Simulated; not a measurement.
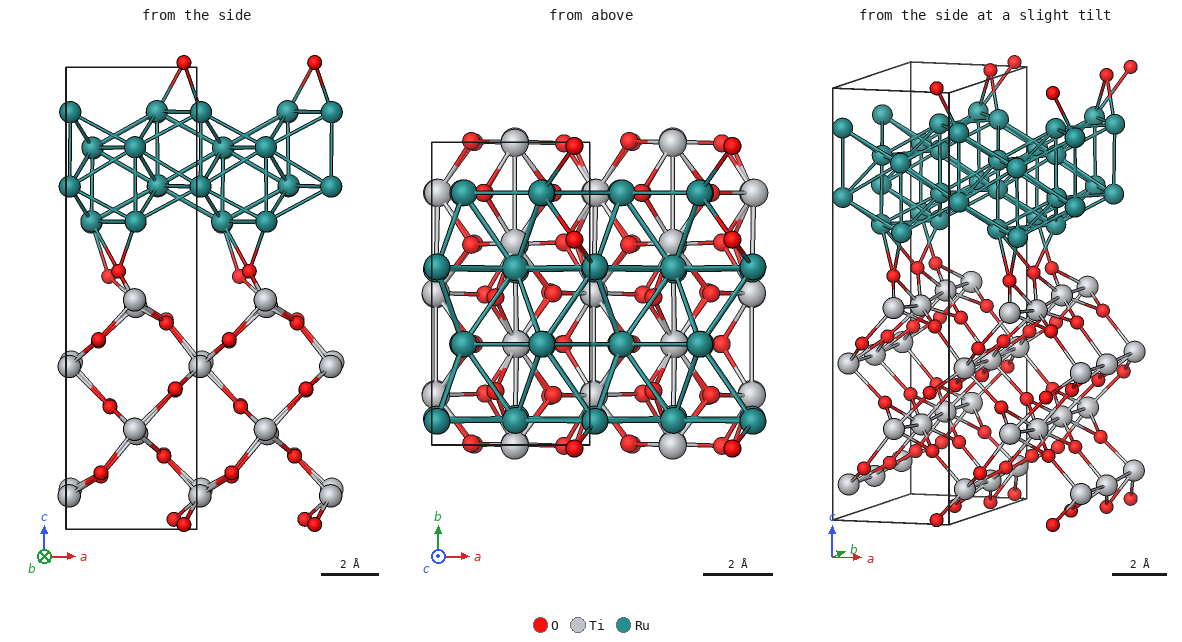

A ball-and-stick picture of a periodic stack of two materials, seen from the side, from above and from the side at a slight tilt; the box is the simulation cell in a reduced setting, and 2×1 cells are drawn in the plane (a layer on the cell's face shows at both ends).

Q: Identify both sides of the interface and their planes.

A: TiO2 (1 0 0) (P4_2/mnm, 36 atoms) and Ru (1 1 0) (P6_3/mmc, 16 atoms).

Q: Give the in-plane cell and the period of the stack.

A: The in-plane vectors are 4.64 and 8.89 Å long, those of TiO2, to which Ru is strained; the stack repeats after 16.4 Å.

The atoms and the stacking vector were relaxed with DFT PBE, scalar-relativistic, plane waves, PAW, the in-plane cell held. The two parents, named as they started, are listed structures, not always the stable forms, and thin layers can change their stacking on relaxation.

Timing: a run of the PBE cell relaxation behind this (52 atoms in its input) took 32 min of wall time on 8 threads of Intel Xeon Platinum 8488C (Sapphire Rapids), with a peak memory of 11 GiB. The host was shared with other jobs. The program was a development build.
